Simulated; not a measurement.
# Br_F (−1) in a 64-atom cell of YF3 (Pnma), part 2 of 2

How does the lattice of YF3 (Pnma) respond to Br_F at charge −1, and which states lie at the filling edge? The model is a cell of 64 host atoms with 1 F taken out and 1 Br put in.

Plane-wave PAW DFT, PBEsol; relaxation and single points of a defect supercell at fixed charge in a uniform background.

So far: The structure; Relaxation, PBEsol.

## Step 3: Levels and charges at this geometry

Level of this step: plane-wave PAW DFT, PBEsol; single point of a charged defect supercell on the structure relaxed with PBEsol.

The relaxed structure is kept and the sampling changed to a 2×2×2 shifted mesh. This run also reports how far each state near the gap is spread, and the spin density at the nuclei.

The sampling is now a 2×2×2 shifted mesh.

qm1_M1.point/input.yaml reads:

```yaml
crystal:
  checkpoint: "../qm1_M1.relax.run"
  host: checkpoint
total_charge: -1
basis:
  ecutwfc: 420
  xc_grid: 2
hamiltonian:
  xc: pbesol
kpoints:
  mp_grid: { grid: [2, 2, 2], shift: [0.5, 0.5, 0.5] }
magnetization:
  spin_polarized: true
  initial_magnetization: 1
  spin_locking: { lock_magnetization: hard }
scf:
  occupations: { method: fermi_dirac, width: 0.01 }
  max_iter: 80
output:
  forces: true
  eigenvalues: true
  charged_corrections:
    epsilon: [2.82, 2.74, 2.68]
    static_epsilon: [10.04, 9.91, 15.72]
    defect_position: [0.614101, 0.449042, 0.689005]
  eigenstates: { localisation: true }
  populations: true
  efg: {}
  band_densities: [{ bands: [v1, v1] }, { bands: [c1, c1] }]
  write_density: true
  write_potential: true
  volumetric_format: npy
checkpoint:
  read: "../qm1_M1.relax.run"
  write: "../qm1_M1.point.run"
  compress: false
  write_wavefunctions: false
  write_every: 100000
```

Launch:

```sh
$ dft run input.yaml --threads 4 --pin off --max-ram 7536MiB --backend cpu --events-out ev --progress --plain --runs-dir out
```

Numbers of over 12 decimals in the logs are rounded to 6 here.

Output:

```text
[...]
crystal.checkpoint: the structure is that of <dir>, a `relax` run, at its step 12: its result, under pbesol at a charge of -1 e; 64 atoms read, 0 with a starting moment; crystal.structure_sha256 for this input is
Y: output.efg is read without spin–orbit coupling, which moves field gradients at and beside such atoms by some per cent and up to a factor of two; PAW files take it under magnetization.noncollinear and magnetization.spin_orbit
[...]
Crystal: 64 atoms, lattice volume = 756.720 Å³
Basis set: ecut = 420 eV, 14795 PW (Γ), exchange–correlation on 128×128×120 points (8 copies of the dense FFT grid, shifted against one another)
Bands: 321, of which v1, the nominal top of the filled ones, is band 257 counted from 1 (256 counted from 0)
Symmetry: 1 space group operations
[...]
k-points: 4 of 8 (time reversal used)
[...]
Stability of the state it starts from, as read at its close in the collinear treatment: not read negative (Ritz values of 1 − χ₀K, real part plus size of imaginary part, from 1.1 to 1.4, by its mixing steps under no symmetry); [...]
Starting moments: Σ|m| = 1 μB on 64 of 64 sites; this step starts from the density that it was given
[...]
iter 1 solved again at ethr=4.61e-8 eV; its pass at ethr=3.10e-3 eV (dr2=2.37e-4 eV) is discarded
[...]
SCF iter   5: F=-101194.128915 eV  HF=-101194.128915 eV  |F-HF|=8.44e-10  |Δ(HF+E_count)|=   2.27e-8  Δρ=4.33e-7 (↑4.33e-7 ↓3.66e-7)  dr2=4.17e-9  dr2_m=2.47e-10  M=1.000 μB ∫|m|=1.035 μB  ethr=1.24e-11  ⟨swp⟩=8.0  Hψ=13281  notcnv=0
SCF 1 converged in 5 iterations: F = -101194.128915 eV  dr2 = 4.17e-9
[...]
SCF converged after 5 iterations
Magnetization: 1.0000 μB (257.0000 up, 256.0000 down)
Absolute magnetization: 1.0382 μB (∫|ρ↑−ρ↓|, with the PAW one-centre terms)
[...]
Per-site moments (μB) at R_I (Å): [(0.00314862, 0.921199), (0.00120014, 0.932557), (0.137861, 0.932050), [... 61 left out ...]
Free energy (F): -101194.128915 eV
[...]
Internal energy: -101194.128915 eV  (E = F + TS)
E sigma→0 (E₀):  -101194.128915 eV
Fermi energy:    13.061276 (↑ 13.107191, ↓ 10.354905) eV
[...]
--- Forces (eV/Å), atoms counted from 1 ---
  atom   1  Y      0.00041645     0.00204856    -0.00222217
  atom   2  Y     -0.00220863     0.00169280     0.00104220
  [... 19 atoms left out ...]
  atom  22  F      0.00053312     0.00019292    -0.00724906
  [... 5 atoms left out ...]
  atom  28  F     -0.00311011    -0.00338195    -0.00075010
  [... 7 atoms left out ...]
  atom  36  Y     -0.00374141     0.00543301     0.00707639
  atom  37  Y      0.00105504     0.00098274    -0.00265035
  [... 2 atoms left out ...]
  atom  40  Y     -0.00763813     0.00028767    -0.00326985
  [... 1 atom left out ...]
  atom  42  F     -0.00008826     0.00011076    -0.00158902
  [... 4 atoms left out ...]
  atom  47  F      0.00220178     0.00022455     0.00018410
  [... 3 atoms left out ...]
  atom  51  F     -0.00087058     0.00005832     0.00430089
  [... 6 atoms left out ...]
  atom  58  Br     0.00324361    -0.00022453     0.00377987
  [... 1 atom left out ...]
  atom  60  F     -0.00026103     0.00036587    -0.00098550
  [... 4 atoms left out ...]
  max |Σ_I F_I| component: 2.60e-5 eV/Å
--- PAW observables at the nuclei: V_zz in 10²¹ V/m², potentials from the cell's mean, atoms counted from 1 ---
  [... 42 lines on atoms farther from the defect left out ...]
  atom  22  F  V_zz =    -5.071364   η = 0.0713   by run symmetry: allowed
            electrostatic potential = -740.666353 V   contact ρ = 3109.226465 e/Å³   contact ρ_s (e/Å³): all electrons +0.082104, valence +0.090656
  [... 10 lines on atoms farther from the defect left out ...]
  atom  28  F  V_zz =    -5.348453   η = 0.2157   by run symmetry: allowed
[...]
atom  36  Y  V_zz =    +7.204093   η = 0.5857   by run symmetry: allowed
[...]
atom  37  Y  V_zz =    +5.617390   η = 0.5423   by run symmetry: allowed
[...]
atom  40  Y  V_zz =    +4.134130   η = 0.9168   by run symmetry: allowed
[...]
atom  42  F  V_zz =    -5.000773   η = 0.2308   by run symmetry: allowed
[...]
atom  47  F  V_zz =    -5.272119   η = 0.6282   by run symmetry: allowed
[...]
atom  51  F  V_zz =    -5.324159   η = 0.5905   by run symmetry: allowed
[...]
atom  58  Br V_zz =    +5.281410   η = 0.6392   by run symmetry: allowed
[...]
atom  60  F  V_zz =    -4.238625   η = 0.4349   by run symmetry: allowed
[...]
F Makov-Payne    = n/a  (the rows are of the electrons' constant alone; dft place-levels tells what screens the charge)
[...]
--- Band table (eV; the first three rows and the last of 8) ---
[...]
[... further k-points left out ...]
--- Löwdin populations: 64 sites ---
  site symbol       q [e]    m [muB]
     0      Y      9.6676     0.0154
     1      Y      9.6536     0.0043
  [... 19 atoms left out ...]
    21      F      7.4638     0.0052
  [... 5 atoms left out ...]
    27      F      7.4266    -0.0005
  [... 7 atoms left out ...]
    35      Y      9.7607     0.0049
    36      Y      9.8055     0.0026
  [... 2 atoms left out ...]
    39      Y      9.9780     0.3968
  [... 1 atom left out ...]
    41      F      7.4564     0.0014
  [... 4 atoms left out ...]
    46      F      7.4540    -0.0000
  [... 3 atoms left out ...]
    50      F      7.4635     0.0000
  [... 6 atoms left out ...]
    57     Br      6.8987     0.0043
  [... 1 atom left out ...]
    59      F      7.4341     0.0006
  [... 4 atoms left out ...]
  spilling = 0.002803 (of n_electrons = 513.000000)
--- Band densities, each state counted as filled ---
  window                                       electrons  max residual (eV)  cut levels
  bands: [v1, v1]                    1.000000 + 1.000000             3.2e-4           0
  bands: [c1, c1]                    1.000000 + 1.000000             1.4e-4           0
```

Run time: 2.9 min. Hardware: 4 threads of Arm Neoverse V2, shared host; peak memory 4.8 GiB; 11 min of CPU time.

Under PBEsol at a 2×2×2 shifted mesh the largest force component on this structure is 0.01 eV/Å.

From eigenstates.tsv, first k-point; energies on the run's zero. The participation number counts the atoms that a state is spread over, of 64; bands count from 0.

| spin | band | energy (eV) | occupation | participation | largest share on | share |
| --- | --- | --- | --- | --- | --- | --- |
| down | 250 | 5.768 | 1.00 | 19.7 | F29 | 0.09 |
| down | 251 | 5.806 | 1.00 | 14.4 | F42 | 0.14 |
| down | 252 | 5.986 | 1.00 | 3.8 | F14 | 0.48 |
| down | 253 | 6.642 | 1.00 | 3.5 | Br58 | 0.51 |
| down | 254 | 6.979 | 1.00 | 3.0 | Br58 | 0.55 |
| down | 255 | 7.200 | 1.00 | 2.8 | Br58 | 0.57 |
| down | 256 | 13.519 | 0.00 | 10.0 | Y40 | 0.25 |
| down | 257 | 13.634 | 0.00 | 11.6 | Y36 | 0.25 |
| down | 258 | 13.682 | 0.00 | 20.8 | Y37 | 0.11 |
| down | 259 | 13.791 | 0.00 | 23.8 | Y36 | 0.11 |
| down | 260 | 13.826 | 0.00 | 22.1 | Y1 | 0.12 |
| up | 251 | 5.803 | 1.00 | 14.1 | F42 | 0.14 |
| up | 252 | 5.981 | 1.00 | 3.8 | F14 | 0.48 |
| up | 253 | 6.628 | 1.00 | 3.6 | Br58 | 0.51 |
| up | 254 | 6.977 | 1.00 | 3.0 | Br58 | 0.55 |
| up | 255 | 7.192 | 1.00 | 2.9 | Br58 | 0.57 |
| up | 256 | 12.616 | 1.00 | 6.0 | Y3 | 0.29 |
| up | 257 | 13.604 | 0.00 | 13.9 | Y36 | 0.20 |
| up | 258 | 13.643 | 0.00 | 21.2 | Y40 | 0.11 |
| up | 259 | 13.701 | 0.00 | 20.3 | Y40 | 0.16 |
| up | 260 | 13.784 | 0.00 | 16.9 | Y1 | 0.18 |
| up | 261 | 13.858 | 0.00 | 20.2 | Y36 | 0.14 |

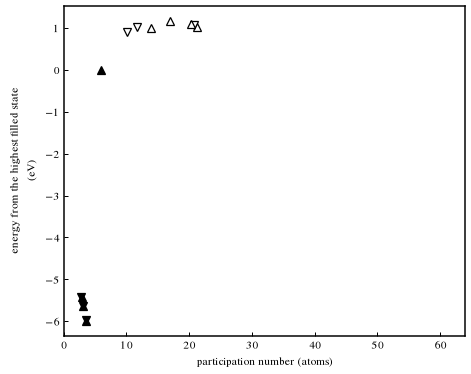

States next to the filling edge at the first k-point: energy against spread. Filled marks are occupied, open marks empty; triangles up and down are the spins.

Under PBEsol at the first k-point of a 2×2×2 shifted mesh, the highest filled state is spin up, spread over 6 of 64 atoms, and the lowest empty one, 0.90 eV above it, is spin down, spread over 10 of 64 atoms.

Valence electrons by atom (Löwdin), nearest atoms first, with the excess over far atoms of the same element, which can also hold differences between inequivalent host sites (the log counts sites from 0):

| atom | distance from the centre (Å) | electrons | excess |
| --- | --- | --- | --- |
| Br58 | 0.48 | 6.899 | - |
| Y36 | 2.40 | 9.761 | 0.070 |
| F47 | 2.51 | 7.454 | 0.024 |
| Y37 | 2.56 | 9.806 | 0.114 |
| F22 | 2.66 | 7.464 | 0.034 |
| F51 | 2.69 | 7.464 | 0.033 |
| F28 | 2.70 | 7.427 | -0.003 |
| F42 | 2.72 | 7.456 | 0.026 |

The largest moments in the atoms' spheres: Y3 0.14, Y40 0.12, F61 0.02, F18 0.02, F46 0.01, Y8 0.01 μB.

Contact couplings A = (2/3) μ0 ge μB gN μN ρs / (2S h), for each element's most abundant magnetic isotope:

| atom | isotope | distance from the centre (Å) | contact spin density (e/Å³) | A (MHz) |
| --- | --- | --- | --- | --- |
| F18 | 19F | 4.49 | 0.256 | 159.7 |
| F61 | 19F | 4.24 | 0.208 | 129.8 |
| F53 | 19F | 6.01 | 0.206 | 128.7 |
| F31 | 19F | 5.09 | 0.152 | 95.1 |
| F46 | 19F | 3.32 | 0.121 | 75.4 |
| Y3 | 89Y | 6.03 | 2.11 | -68.7 |
| F22 | 19F | 2.66 | 0.0821 | 51.2 |
| F25 | 19F | 7.62 | 0.0554 | 34.5 |
| F21 | 19F | 5.94 | 0.0464 | 28.9 |
| F60 | 19F | 2.90 | 0.0251 | 15.6 |

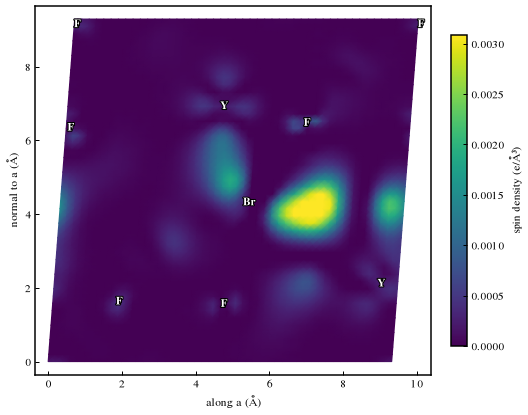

Spin density in the ab plane at fractional z = 0.689, through the centre, with atoms of Y and F and Br within 0.45 Å of it.

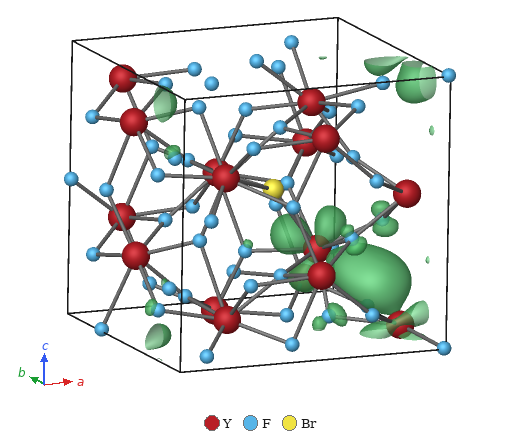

Surface of spin density = 0.015 e/Å³, which holds about 70 % of the integral of its size. Bonds to atoms that aren't drawn are left out.

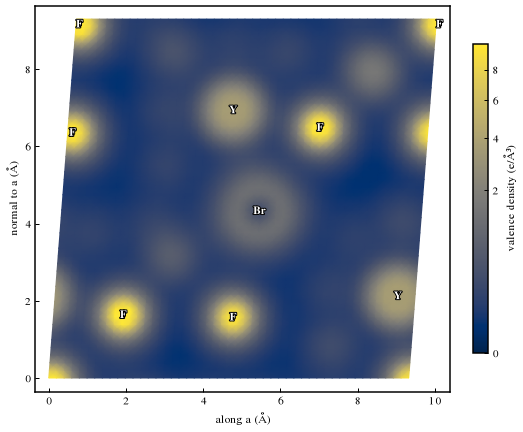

Valence density in the ab plane at fractional z = 0.689, through the centre, with atoms of Y and F and Br within 0.45 Å of it. It is the smooth field of the valence electrons, not physical close to the nuclei. The colour scale is stretched toward low values.

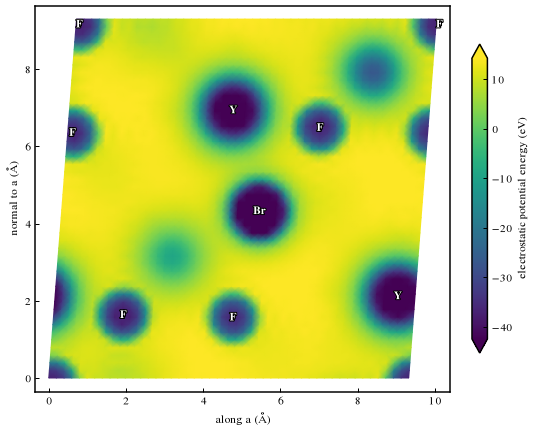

Electrostatic potential energy in the ab plane at fractional z = 0.689, through the centre, with atoms of Y and F and Br within 0.45 Å of it. With pseudopotentials it is smooth inside the atoms' cores, unlike the true potential.

From the caveats of place-levels on the PBEsol run of this state at a 2×2×2 shifted mesh, each cut to its opening words:

- charge −1 (1 μB): the far atoms show a dipole or second moment of the defect's charge, for which the correction takes or leaves out 0.278 eV: further moments aren't read, and [...]
- charge −1 (1 μB): its displacements don't fall off away from the defect: farther atoms stand 0.074 Å off the host's places
- charge −1 (1 μB): flagged: stability check not made

## Step 4: What came out

- charge: −1
- total moment: 1.00 μB, locked in the input
- energy gained in the first finished relaxation of this state as set up: 4.89 eV, from the randomly displaced start
- largest displacement from the ideal sites: 0.58 Å
- neighbours of Br58: F 2.64, Y 2.66, Y 2.66, F 2.69, Y 2.70, F 2.71 Å
- correction by place-levels, image charge and alignment (PBEsol): -0.19 eV
- move of Br58 off its site: 0.49 Å
- highest filled state at the first k-point: spin up, spread over 6 of 64 atoms
- lowest empty state at the first k-point: 0.90 eV above it, spin down, spread over 10 of 64 atoms
- largest contact hyperfine coupling: 160 MHz (19F, F18)

In words: At charge −1 the cell relaxes by 4.89 eV from its start (a figure that depends in part on that start) in its first finished relaxation; after the last one (PBEsol) atoms stand up to 0.58 Å from the ideal sites; at the first k-point the highest filled state is spread over 6 of 64 atoms and the lowest empty one lies 0.90 eV above it. place-levels (PBEsol) holds charge −1 at 1 μB, and puts (0/−1) at 7.53 eV above the valence top, with a gap of 7.89 eV. The energy fell by 4.886 eV from the randomly displaced start; against the sites as typed, F18 ends farthest off, by 0.58 Å, once the mean shift is taken out. Against a neutral run at the same places, place-levels reads the difference in charge as narrow (1.30 Å where it is widest against the cell, wide from 1.51 Å); the carrier so read can be that of either run. Limits: the images are only 8.7 Å apart; PBEsol makes the gap too small and tends to spread out bound carriers.

[Logs are printed without paths, hosts, clocks, repeated set-up lines and the standing remarks that a program may print on its own settings, such as how far it seeks lower states.]

[Hosts, paths, dates, database ids (printed as entryN), source tags and the programs' standing remarks are cut or masked in the printed files.]

[A defect's name tells the site on which it was built; relaxed atoms can leave that site.]

[For some hosts the program warned that the k-mesh of the response run may be too coarse for force constants and the static dielectric constant; such warnings are not shown here.]
